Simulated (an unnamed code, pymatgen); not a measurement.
# Lattice constants of CuRh₂S₄: measured and computed

Cuprorhodsite (CuRh₂S₄), cubic, space group Fd3̄m (No. 227), with a = 9.791 Å, as measured (doi:10.1016/0022-4596(81)90390-X). The cell and the atoms were relaxed at zero pressure with five functionals in the unnamed code.

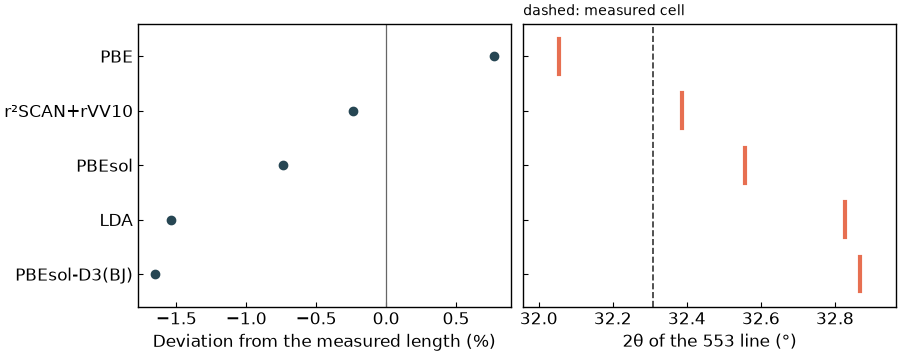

r²SCAN+rVV10 comes closest to the measured volume (−0.7 %); PBEsol-D3(BJ) gives the smallest cell (−4.9 %) and PBE the largest (+2.3 %). LDA, PBEsol and PBE follow in their usual order: LDA binds most strongly, PBE least. The dispersion correction in PBEsol-D3(BJ) makes the cell's volume 2.7 % smaller than with PBEsol alone. In a powder pattern that matters: with Mo Kα₁ radiation (0.7093 Å) the (553) line stands at 32.31° for the measured cell and between 32.06° and 32.87° for the computed ones, a smaller cell giving the larger angle. The computed cells leave out thermal expansion and zero-point motion, which usually make a real cell slightly larger; the temperature of the measurement isn't recorded.

| functional | a (Å) | volume (%) |
| --- | --- | --- |
| measured | 9.791 |  |
| PBEsol-D3(BJ) | 9.629 | −4.9 |
| LDA | 9.640 | −4.5 |
| PBEsol | 9.719 | −2.2 |
| r²SCAN+rVV10 | 9.768 | −0.7 |
| PBE | 9.866 | +2.3 |

What the underlying runs cost (CuRh2S4), all on 4 threads of Arm Neoverse V1, shared host:

| program | run | level | atoms | k-mesh | cutoff | wall time |
| --- | --- | --- | --- | --- | --- | --- |
| pymatgen | X-ray powder pattern | – | – | – | – | 1.8 s |
| unnamed code | cell relaxation | PBEsol, spin-polarised | 14 | 5×5×5 | 420 eV | 53 s |
| unnamed code | cell relaxation | PBEsol-D3(BJ), spin-polarised | 14 | 5×5×5 | 420 eV | 56 s |
| unnamed code | cell relaxation | r2SCAN+rVV10, spin-polarised | 14 | 5×5×5 | 500 eV | 2.2 min |
| unnamed code | cell relaxation | LDA, spin-polarised | 14 | 5×5×5 | 420 eV | 52 s |
| unnamed code | cell relaxation | PBE, spin-polarised | 14 | 5×5×5 | 420 eV | 54 s |
